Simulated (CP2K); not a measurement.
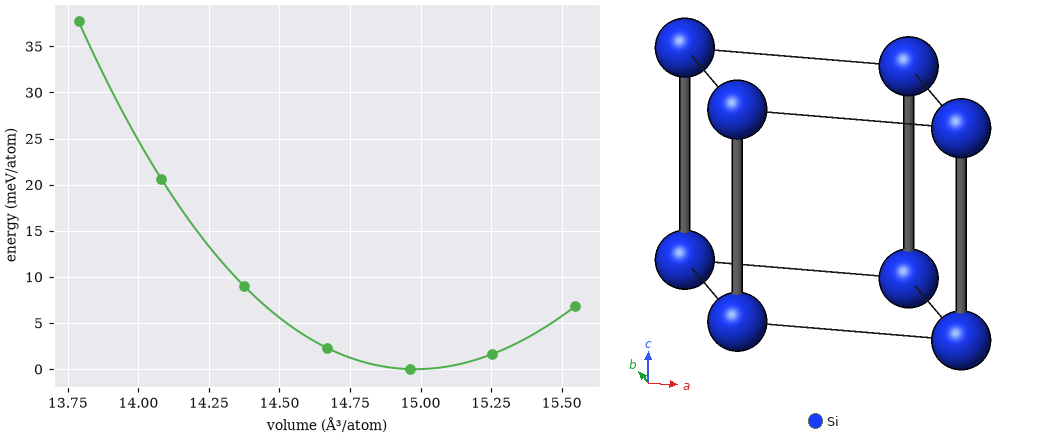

The plot gives the computed energy against volume for Si, space group P6/mmm (No. 191). The conventional cell is drawn beside the plot.

The given structure:
```xyz
1
Lattice="2.6205 0.0000 0.0000 -1.3103 2.2695 0.0000 0.0000 0.0000 2.4664" Properties=species:S:1:pos:R:3 pbc="T T T"
Si    0.0000    0.0000    0.0000
```

Method: DFT in Gaussian orbitals with a plane-wave density, no spin polarisation; energies at scaled volumes of the given cell, shape and fractions fixed, counted from the fit's minimum, third-order Birch-Murnaghan fit (CP2K 2026.2). Level: PBE.

- k mesh: 12×12×11
- occupations: Fermi–Dirac
- smearing width: 0.05 eV
- potentials: GTH PBE with UZH TZVP basis
- density cutoff: 6123 eV
- program settings: ngrids 5, basis sets Si TZVP-MOLOPT-PBE-GTH-q4, cutoff ry 450 Ry, rel cutoff ry 60 Ry

From this curve and the settings, what does the calculation give for the pressure at the same points?

The pressure falls from 10.93 GPa at volume 13.79 Å³/atom to −3.70 GPa at 15.55 Å³/atom, and changes sign near 14.98 Å³/atom.

```json
{"volume (Å³/atom)": "13.79", "pressure (GPa)": "10.93"}
{"volume (Å³/atom)": "14.08", "pressure (GPa)": "7.78"}
{"volume (Å³/atom)": "14.37", "pressure (GPa)": "4.96"}
{"volume (Å³/atom)": "14.67", "pressure (GPa)": "2.42"}
{"volume (Å³/atom)": "14.96", "pressure (GPa)": "0.15"}
{"volume (Å³/atom)": "15.25", "pressure (GPa)": "-1.89"}
{"volume (Å³/atom)": "15.55", "pressure (GPa)": "-3.70"}
```

Caveats: shape and atomic fractions are frozen while scaling, which makes layered, chain and framework solids too stiff.

Cost: the PBE equation of state behind this took 5.3 min of wall time on one thread of Arm Neoverse V1. The host was shared with other jobs, which can slow a run.
